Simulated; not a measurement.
# The band structure of Nb₂CSe₂

A single layer of Nb₂CSe₂ with a hexagonal cell, 5.9 Å from its lowest to its highest nuclei, with a = 3.325 Å in the plane. These bands were computed with PBE (a plane-wave cutoff of 420 eV and 9 × 9 × 1 k-points). Zero is the Fermi level.

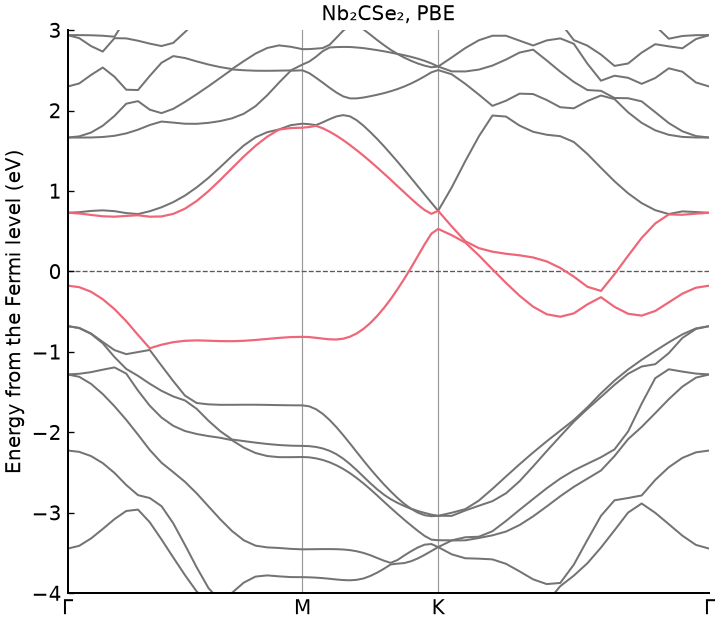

Two bands cross the Fermi level on these lines, so there is no gap. The lowest of them runs from −0.95 eV between Γ and M (about 35 % of the way from Γ) to 0.53 eV at K. Another, higher up, runs from −0.24 eV between Γ and K (about 40 % of the way from Γ) to 1.81 eV between M and K (about 10 % of the way from M). The run leaves out spin–orbit coupling, which splits some of these bands by up to a few tenths of an eV.

Run time: 2 s on 4 threads of Intel Xeon 6975P-C (Granite Rapids), shared host (SCF and bands, PBE, Nb2CSe2, 5 atoms, k-mesh 9×9×1, cutoff 420 eV).
